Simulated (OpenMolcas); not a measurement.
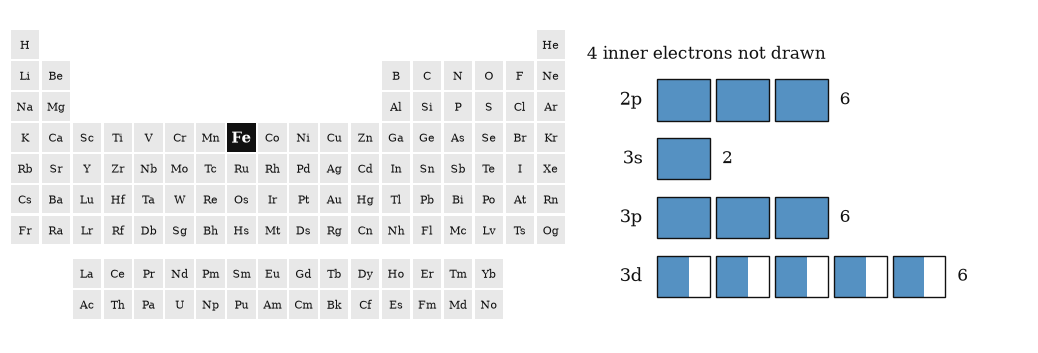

Left, the place of iron in the periodic table; right, the outer shells of the leading configuration of the lowest level: a box for each of the 2l + 1 orbitals, shaded by the share of the shell that is filled, with the electron count at the right.

# Multiconfigurational calculation: Fe²⁺ (part 1 of 2)

- system: Fe²⁺, among 6 point charges of −2 e at 1.97 Å, trigonal antiprism (D3d), axial distortion 1.24, whose field is part of the energies.
- method: state-averaged CASSCF, active space 6 electrons in the shell 3d, basis ANO-RCC-VTZP, DKH2 scalar Hamiltonian, spin-orbit coupling by RASSI with atomic mean-field integrals (OpenMolcas)

### Input
```
&GATEWAY
Coord
1

Fe 0.0 0.0 0.0
Basis=ANO-RCC-VTZP
Group=XYZ
NoMove
AngMom=0.0 0.0 0.0
AMFI
XField
3 Angstrom 0
0.000000 1.824901 0.742049 -2.000000
1.580411 -0.912451 0.742049 -2.000000
1.580411 0.912451 -0.742049 -2.000000
&SEWARD
&RASSCF
FileOrb=start.orb
Symmetry=1
Spin=5
nActEl=6 0 0
Inactive=3 6
Ras2=5 0
CIRoot=5 5 1
SDav=5
CIMx=300
Iter=120 100
PrWF=0.3
OrbListing=Nothing
MaxOrb=0
SupSym
1
15 4 5 6 7 8 12 13 14 15 16 17 18 19 20 21
0
>>> COPY $Project.JobIph JOB001
&RASSCF
FileOrb=start.orb
Symmetry=1
Spin=3
nActEl=6 0 0
Inactive=3 6
Ras2=5 0
CIRoot=45 45 1
SDav=45
CIMx=300
Iter=120 100
PrWF=0.3
OrbListing=Nothing
MaxOrb=0
SupSym
1
15 4 5 6 7 8 12 13 14 15 16 17 18 19 20 21
0
>>> COPY $Project.JobIph JOB002
&RASSCF
FileOrb=start.orb
Symmetry=1
Spin=1
nActEl=6 0 0
Inactive=3 6
Ras2=5 0
CIRoot=50 50 1
SDav=50
CIMx=300
Iter=120 100
PrWF=0.3
OrbListing=Nothing
MaxOrb=0
SupSym
1
15 4 5 6 7 8 12 13 14 15 16 17 18 19 20 21
0
>>> COPY $Project.JobIph JOB003
&RASSI
NrOfJobIphs=3 5 45 50
1 2 3 4 5
1 2 3 4 5 6 7 8 9 10 11 12 13 14 15 16 17 18 19 20 21 22 23 24 25 26 27
28 29 30 31 32 33 34 35 36 37 38 39 40 41 42 43 44 45
1 2 3 4 5 6 7 8 9 10 11 12 13 14 15 16 17 18 19 20 21 22 23 24 25 26 27
28 29 30 31 32 33 34 35 36 37 38 39 40 41 42 43 44 45 46 47 48 49 50
IphNames
JOB001
JOB002
JOB003
EJob
SpinOrbit
DIPRint=1.0
SOCoupling=1000.0
Subsets=2
Property=9
'ANGMOM' 1 'ANGMOM' 2 'ANGMOM' 3 'MLTPL  1' 1 'MLTPL  1' 2 'MLTPL  1' 3
'AMFI' 1 'AMFI' 2 'AMFI' 3
SOProperty=3
'ANGMOM' 1 'ANGMOM' 2 'ANGMOM' 3
```

The file start.orb holds starting orbitals from an earlier step. A driver script formed the levels outside the program, from RASSI's spin-orbit matrix and the active-space energies, averaged over the components of each term or state.

Run as:
```bash
OMP_NUM_THREADS=1 MOLCAS_MEM=1689 MOLCAS_PROJECT=a pymolcas a.inp > a.log  # once for each step of the input, in one work folder
```

### Log (extracts)
```
--- SEWARD ---
Basis set label: FE.ANO-RCC...6S5P3D2F1G.

      Electronic valence basis set:
      ------------------
      Associated Effective Charge  26.000000 au
      Associated Actual Charge     26.000000 au
      Nuclear Model: Point charge

      Shell  nPrim  nBasis  Cartesian Spherical Contaminant
         s      21       6        X
         p      15       5        X
         d      10       3                 X
         f       6       2                 X
         g       4       1                 X
                  Relativistic Douglas-Kroll-Hess integrals:
                    - DKH order of Hamiltonian: 2
                    - DKH order of Properties : 0
                  Atomic mean-field integrals
--- RASSCF ---
Wave function specifications:
      -----------------------------

      Number of closed shell electrons          18
      Number of electrons in active shells       6
      Max number of holes in RAS1 space          0
      Max nr of electrons in RAS3 space          0
      Number of inactive orbitals                9
      Number of active orbitals                  5
      Number of secondary orbitals              45
      Spin quantum number                      2.0
      State symmetry                             1
Orbital specifications:
      -----------------------

      Symmetry species                           1   2
                                                ag  au
      Frozen orbitals                            0   0
      Inactive orbitals                          3   6
      Active orbitals                            5   0
      RAS1 orbitals                              0   0
      RAS2 orbitals                              5   0
      RAS3 orbitals                              0   0
      Secondary orbitals                        22  23
      Deleted orbitals                           0   0
      Number of basis functions                 30  29
      Number of CSFs                             5
      Number of root(s) required                 5
      Iter CI   SX   CI       RASSCF       Energy    max ROT     max BLB   max BLB  Level Ln srch  Step   QN
          iter iter root      energy       change     param      element    value   shift minimum  type update
 Nr of preliminary CI iterations:   1
      Total energies have been shifted. Add                -1000.00 au
        1   1   17    0  -276.93446101    0.00E+00  -1.31E-01*   4  12 1  1.79E-01*  0.00   0.00    SX    NO
        2   1   22    0  -276.96670474   -3.22E-02*  1.90E-01*   6  12 2  1.65E-01*  0.00   0.00    SX    NO
        3   1   16    0  -276.92486369    4.18E-02* -1.83E-01*   6  12 2 -1.92E-01*  0.00   0.00    SX    NO
        4   1   22    0  -276.95269072   -2.78E-02*  1.98E-01*   6  12 2  2.09E-01*  0.00   0.00    SX    NO
        5   1   15    0  -276.90150282    5.12E-02*  6.25E-02    6  12 2 -2.38E-01*  0.00   0.41    LS   YES
        6   1   17    0  -276.96740509   -6.59E-02* -9.17E-02    6  12 2 -8.84E-02*  0.00   1.89    QN   YES
        7   1   19    0  -276.98789330   -2.05E-02*  1.43E-02    6  19 1 -8.54E-03*  0.00   0.92    QN   YES
        8   1   16    0  -276.98808689   -1.94E-04* -5.28E-03    6  14 1  3.93E-03*  0.00   0.68    QN   YES
        9   1   14    0  -276.98815676   -6.99E-05*  5.38E-04    3  12 2 -5.10E-04*  0.00   1.08    QN   YES
       10   1   12    0  -276.98815752   -7.63E-07* -1.35E-04    4  15 1  6.75E-05   0.00   0.94    QN   YES
       11   1   11    0  -276.98815755   -2.97E-08*  4.90E-05    4  20 1 -2.72E-05   0.00   0.81    QN   YES
       12   1    7    0  -276.98815756   -4.49E-09   1.06E-05    4  17 1  6.98E-06   0.00   0.87    QN   YES
      Convergence after 12 iterations
       13   1    7    0  -276.98815756   -2.41E-10   1.06E-05    6  19 1  2.75E-06   0.00   0.87    QN   YES
      Natural orbitals and occupation numbers for root  1
      sym 1:   1.000000   1.000000   2.000000   1.000000   1.000000
      Natural orbitals and occupation numbers for root  2
      sym 1:   1.000000   1.000000   1.000000   2.000000   1.000000
      Natural orbitals and occupation numbers for root  3
      sym 1:   1.000000   2.000000   1.000000   1.000000   1.000000
::    RASSCF root number  1 Total energy:  -1277.02228981
::    RASSCF root number  2 Total energy:  -1277.00533375
::    RASSCF root number  3 Total energy:  -1277.00533371
::    RASSCF root number  4 Total energy:  -1276.95391526
::    RASSCF root number  5 Total energy:  -1276.95391525
--- RASSCF ---
Wave function specifications:
      -----------------------------

      Number of closed shell electrons          18
      Number of electrons in active shells       6
      Max number of holes in RAS1 space          0
      Max nr of electrons in RAS3 space          0
      Number of inactive orbitals                9
      Number of active orbitals                  5
      Number of secondary orbitals              45
      Spin quantum number                      1.0
      State symmetry                             1
Orbital specifications:
      -----------------------

      Symmetry species                           1   2
                                                ag  au
      Frozen orbitals                            0   0
      Inactive orbitals                          3   6
      Active orbitals                            5   0
      RAS1 orbitals                              0   0
      RAS2 orbitals                              5   0
      RAS3 orbitals                              0   0
      Secondary orbitals                        22  23
      Deleted orbitals                           0   0
      Number of basis functions                 30  29
      Number of CSFs                            45
      Number of root(s) required                45
      Iter CI   SX   CI       RASSCF       Energy    max ROT     max BLB   max BLB  Level Ln srch  Step   QN
          iter iter root      energy       change     param      element    value   shift minimum  type update
 Nr of preliminary CI iterations:   1
      Total energies have been shifted. Add                -1000.00 au
        1   1   14    0  -276.83322836    0.00E+00  -4.33E-02    6  14 1 -1.85E-02*  0.00   0.00    SX    NO
        2   1   18    0  -276.83245682    7.72E-04* -5.16E-02    4  12 2 -3.57E-02*  0.00   0.00    SX    NO
        3   1   21    0  -276.83165012    8.07E-04* -7.30E-02    4  12 2  4.45E-02*  0.00   0.00    SX    NO
        4   1   16    0  -276.82756542    4.08E-03* -8.82E-02    4  12 2 -6.49E-02*  0.00   0.00    SX    NO
        5   1   22    0  -276.82647844    1.09E-03*  6.50E-02    4  12 2  8.25E-02*  0.00   0.47    SX   YES
        6   1   18    0  -276.83325878   -6.78E-03* -1.36E-02    6  14 1  1.82E-02*  0.00   0.75    QN   YES
        7   1   18    0  -276.83416627   -9.07E-04*  1.73E-02    4  12 2 -8.87E-03*  0.00   1.67    SX   YES
        8   1   19    0  -276.83410870    5.76E-05*  1.38E-02    4  12 2  1.30E-02*  0.00   0.46    SX   YES
        9   1   17    0  -276.83426079   -1.52E-04* -4.78E-03    4  12 2 -7.47E-03*  0.00   0.62    QN   YES
       10   1   13    0  -276.83434983   -8.90E-05*  6.96E-04    6  14 1  5.07E-04*  0.00   1.10    QN   YES
       11   1   11    0  -276.83435060   -7.67E-07*  9.83E-05    6  19 1 -7.38E-05   0.00   0.92    QN   YES
       12   1    8    0  -276.83435061   -1.14E-08*  1.06E-05    6  11 2  2.10E-05   0.00   0.88    QN   YES
       13   1    5    0  -276.83435061   -4.14E-10   9.44E-07    6  14 1  1.44E-06   0.00   0.98    QN   YES
      Convergence after 13 iterations
       14   1    5    0  -276.83435061   -2.50E-12   9.44E-07    6  14 1  1.55E-07   0.00   0.98    QN   YES
      Natural orbitals and occupation numbers for root  1
      sym 1:   0.614085   1.462178   1.847476   1.462179   0.614084
      Natural orbitals and occupation numbers for root  2
      sym 1:   0.956039   1.877417   1.091805   1.831982   0.242757
      Natural orbitals and occupation numbers for root  3
      sym 1:   0.243066   1.889890   1.103420   1.816966   0.946658
::    RASSCF root number  1 Total energy:  -1276.92313034
::    RASSCF root number  2 Total energy:  -1276.91992304
::    RASSCF root number  3 Total energy:  -1276.91992304
::    RASSCF root number  4 Total energy:  -1276.91702077
::    RASSCF root number  5 Total energy:  -1276.91702077
::    RASSCF root number  6 Total energy:  -1276.91369708
::    RASSCF root number  7 Total energy:  -1276.90365947
::    RASSCF root number  8 Total energy:  -1276.90365946
::    RASSCF root number  9 Total energy:  -1276.89730839
::    RASSCF root number 10 Total energy:  -1276.89730838
::    RASSCF root number 11 Total energy:  -1276.89298067
::    RASSCF root number 12 Total energy:  -1276.89298065
::    RASSCF root number 13 Total energy:  -1276.88991624
::    RASSCF root number 14 Total energy:  -1276.88919666
::    RASSCF root number 15 Total energy:  -1276.88887390
::    RASSCF root number 16 Total energy:  -1276.88878570
::    RASSCF root number 17 Total energy:  -1276.88878570
::    RASSCF root number 18 Total energy:  -1276.87451319
::    RASSCF root number 19 Total energy:  -1276.87451318
::    RASSCF root number 20 Total energy:  -1276.87318201
::    RASSCF root number 21 Total energy:  -1276.87094344
::    RASSCF root number 22 Total energy:  -1276.86288856
::    RASSCF root number 23 Total energy:  -1276.85673938
::    RASSCF root number 24 Total energy:  -1276.85673936
::    RASSCF root number 25 Total energy:  -1276.84282096
::    RASSCF root number 26 Total energy:  -1276.84282095
::    RASSCF root number 27 Total energy:  -1276.84001000
::    RASSCF root number 28 Total energy:  -1276.83897619
::    RASSCF root number 29 Total energy:  -1276.83897618
::    RASSCF root number 30 Total energy:  -1276.83846868
--- RASSCF ---
Wave function specifications:
      -----------------------------

      Number of closed shell electrons          18
      Number of electrons in active shells       6
      Max number of holes in RAS1 space          0
      Max nr of electrons in RAS3 space          0
      Number of inactive orbitals                9
      Number of active orbitals                  5
      Number of secondary orbitals              45
      Spin quantum number                      0.0
      State symmetry                             1
Orbital specifications:
      -----------------------

      Symmetry species                           1   2
                                                ag  au
      Frozen orbitals                            0   0
      Inactive orbitals                          3   6
      Active orbitals                            5   0
      RAS1 orbitals                              0   0
      RAS2 orbitals                              5   0
      RAS3 orbitals                              0   0
      Secondary orbitals                        22  23
      Deleted orbitals                           0   0
      Number of basis functions                 30  29
      Number of CSFs                            50
      Number of root(s) required                50
      Iter CI   SX   CI       RASSCF       Energy    max ROT     max BLB   max BLB  Level Ln srch  Step   QN
          iter iter root      energy       change     param      element    value   shift minimum  type update
 Nr of preliminary CI iterations:   1
      Total energies have been shifted. Add                -1000.00 au
        1   1   13    0  -276.75802139    0.00E+00   1.88E-02    6  14 1 -8.32E-03*  0.00   0.00    SX    NO
        2   1   17    0  -276.75788152    1.40E-04* -2.28E-02    4  12 2 -1.79E-02*  0.00   0.00    SX    NO
        3   1   19    0  -276.75760371    2.78E-04*  3.15E-02    4  12 2  2.27E-02*  0.00   0.00    SX    NO
        4   1   17    0  -276.75678827    8.15E-04* -4.06E-02    4  12 2 -3.24E-02*  0.00   0.00    SX    NO
        5   1   20    0  -276.75602193    7.66E-04* -3.42E-02    4  12 2  4.27E-02*  0.00   0.44    SX   YES
        6   1   17    0  -276.75776291   -1.74E-03* -9.26E-03    4  12 2 -1.76E-02*  0.00   0.68    QN   YES
        7   1   14    0  -276.75828785   -5.25E-04*  3.68E-03    4  12 2 -3.36E-03*  0.00   1.30    QN   YES
        8   1   12    0  -276.75831734   -2.95E-05* -5.25E-04    6  19 1 -2.62E-04*  0.00   0.90    QN   YES
        9   1    9    0  -276.75831778   -4.36E-07* -5.95E-05    6  11 2  8.70E-05   0.00   0.91    QN   YES
       10   1    7    0  -276.75831779   -9.93E-09  -4.01E-06    6  11 2 -1.26E-05   0.00   0.91    QN   YES
      Convergence after 10 iterations
       11   1    7    0  -276.75831779   -2.06E-10  -4.01E-06    4  12 2  8.14E-07   0.00   0.91    QN   YES
      Natural orbitals and occupation numbers for root  1
      sym 1:   1.799443   0.237545   1.926025   1.799443   0.237545
      Natural orbitals and occupation numbers for root  2
      sym 1:   1.362555   0.646757   1.981375   1.362556   0.646758
      Natural orbitals and occupation numbers for root  3
      sym 1:   1.880345   0.373251   1.284299   1.650990   0.811114
::    RASSCF root number  1 Total energy:  -1276.88444669
::    RASSCF root number  2 Total energy:  -1276.87854303
::    RASSCF root number  3 Total energy:  -1276.86675823
::    RASSCF root number  4 Total energy:  -1276.86675822
::    RASSCF root number  5 Total energy:  -1276.86557654
::    RASSCF root number  6 Total energy:  -1276.85834097
::    RASSCF root number  7 Total energy:  -1276.85834097
::    RASSCF root number  8 Total energy:  -1276.84887998
::    RASSCF root number  9 Total energy:  -1276.84887997
::    RASSCF root number 10 Total energy:  -1276.84300630
::    RASSCF root number 11 Total energy:  -1276.84190129
::    RASSCF root number 12 Total energy:  -1276.84190128
::    RASSCF root number 13 Total energy:  -1276.84011602
::    RASSCF root number 14 Total energy:  -1276.83062186
::    RASSCF root number 15 Total energy:  -1276.83020859
::    RASSCF root number 16 Total energy:  -1276.82819043
::    RASSCF root number 17 Total energy:  -1276.82819041
::    RASSCF root number 18 Total energy:  -1276.82011684
::    RASSCF root number 19 Total energy:  -1276.82011682
::    RASSCF root number 20 Total energy:  -1276.81982717
::    RASSCF root number 21 Total energy:  -1276.81792855
::    RASSCF root number 22 Total energy:  -1276.81792852
::    RASSCF root number 23 Total energy:  -1276.81287518
::    RASSCF root number 24 Total energy:  -1276.81287516
::    RASSCF root number 25 Total energy:  -1276.81040223
::    RASSCF root number 26 Total energy:  -1276.79792585
::    RASSCF root number 27 Total energy:  -1276.79584756
::    RASSCF root number 28 Total energy:  -1276.78825521
::    RASSCF root number 29 Total energy:  -1276.78825520
::    RASSCF root number 30 Total energy:  -1276.75787425
```

(Continued in part 2.) Outcome of the run: converged.

The OpenMolcas run behind this took 22 s of wall time on one thread (processor not recorded).
